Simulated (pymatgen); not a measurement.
# Which form of Pb₃SO₆?

Pb₃SO₆ is shown here in two structures: orthorhombic Cmcm with a = 9.678 Å, b = 11.957 Å and c = 6.094 Å, and monoclinic P2₁/m with a = 7.182 Å, b = 5.785 Å, c = 8.053 Å and β = 102.4°. Both X-ray powder patterns were calculated from the crystal structure from 2° to 35° for Cu Kα₁ radiation (1.5406 Å) (kinematic theory, neutral, spherical atoms, B factors of 0.5 to 1.1 Å²). Lines under 2 % of the strongest are left out.

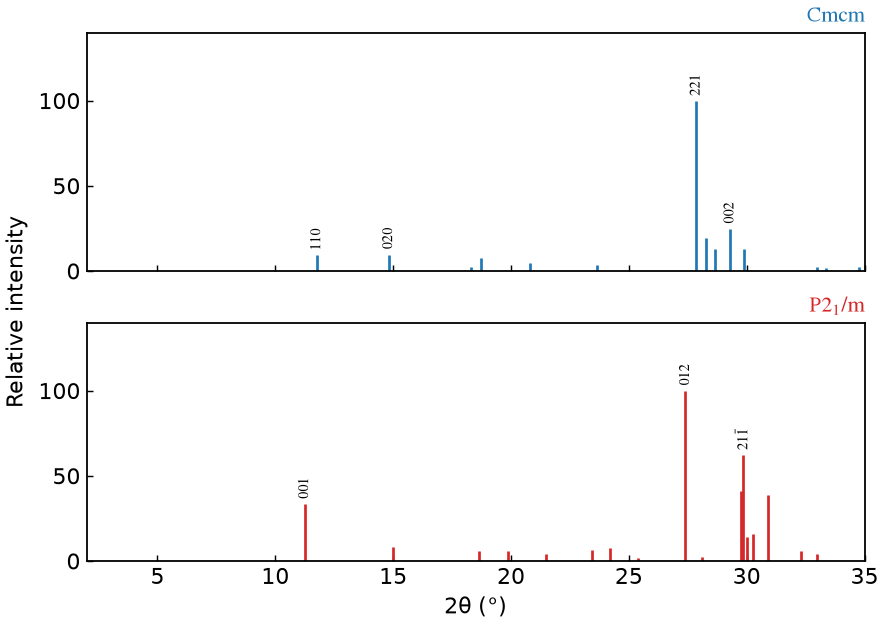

A line at 30.89° (39 %) points to P2₁/m: Cmcm has none within 0.6° of it. The Cmcm form takes 17.6 Å³ an atom, the P2₁/m form 16.3 Å³. The simulation doesn't tell which of the two is stable.

What the underlying runs cost (pymatgen, X-ray powder pattern, Pb3SO6): 2 runs, 2.1 s each, on 1 thread of Arm Neoverse N1, shared host.
